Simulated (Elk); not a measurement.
## CmIr2: spin-resolved bands and density of states: ground-state run

Elk 11.2.3 (patched build); PBE; all-electron APW+lo, Dirac cores, scalar-relativistic bands.

Bands and densities of states are read from a converged potential, so the magnetic state comes first.

This is the lowest of the starts that converged (antiferro +-).

Moments are seeded by fields in the spheres (the last three columns under atoms), set against the wanted direction and reduced each loop.

elk.in

```
tasks
  0

xctype
  20

rgkmax
  7.0

nempty
  8

swidth
  0.001

reducebf
  0.7

epsengy
  1e-05

maxscl
  150

lmaxi
  3

spinpol
  .true.

sppath
  './'

avec
  0.00000000000 7.14410961415 7.14410961415
  7.14410961415 0.00000000000 7.14410961415
  7.14410961415 7.14410961415 0.00000000000

atoms
  2
  'Cm.in'
  2
  0.0000000000 0.0000000000 0.0000000000   0.000000 0.000000 -0.750000
  0.2500000000 0.2500000000 0.2500000000   0.000000 0.000000 0.750000
  'Ir.in'
  4
  0.6250000000 0.6250000000 0.6250000000   0.000000 0.000000 0.000000
  0.1250000000 0.6250000000 0.6250000000   0.000000 0.000000 0.000000
  0.6250000000 0.6250000000 0.1250000000   0.000000 0.000000 0.000000
  0.6250000000 0.1250000000 0.6250000000   0.000000 0.000000 0.000000

ngridk
  6 6 6
```

Started as:

```console
$ OMP_NUM_THREADS=4 elk
```

**Question.** What does this run give for the moment between the spheres and spin moment in the muffin-tin sphere?

Opposed moments of equal size cancel, so the cell has no net moment. Symmetry leaves 2 kinds of site among the 6 atoms, and equivalent atoms carry values of equal size.

Spin moment in the muffin-tin sphere by atom:

| atom | spin moment in the muffin-tin sphere (μB) |
| --- | --- |
| Cm1 | 6.70 |
| Cm2 | -6.70 |

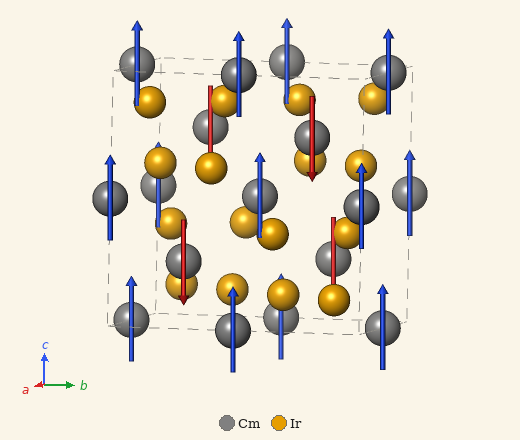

Spin moment in the muffin-tin sphere as arrows, the longest 6.70 μB. Up and down stand for the sign. Arrows give size and sign along the axis of quantisation, drawn up and down the page. The two directions have two colours. Some periodic images of atoms are drawn too.

Read from the output:

* moment between the spheres: 0 μB
* magnetization: 0 μB
* final state: antiferromagnetic

The run (Elk, PBE, LAPW, spin-polarised, CmIr2, 6 atoms, k-mesh 6×6×6) took 6.6 min on 4 threads of Arm Neoverse V2, shared host.

[Logs and program files are shortened in this print: banners, set-up blocks, solver, clock and traceback lines can be left out without a mark of their own.]

[Logs are printed without paths, hosts, clocks, repeated set-up lines and the standing remarks that a program may print on its own settings, such as how far it seeks lower states.]

[Hosts, paths, dates, database ids (printed as entryN), source tags and the programs' standing remarks are cut or masked in the printed files.]

[Where a cell is said to come from a database of computed structures, the database is the Materials Project.]
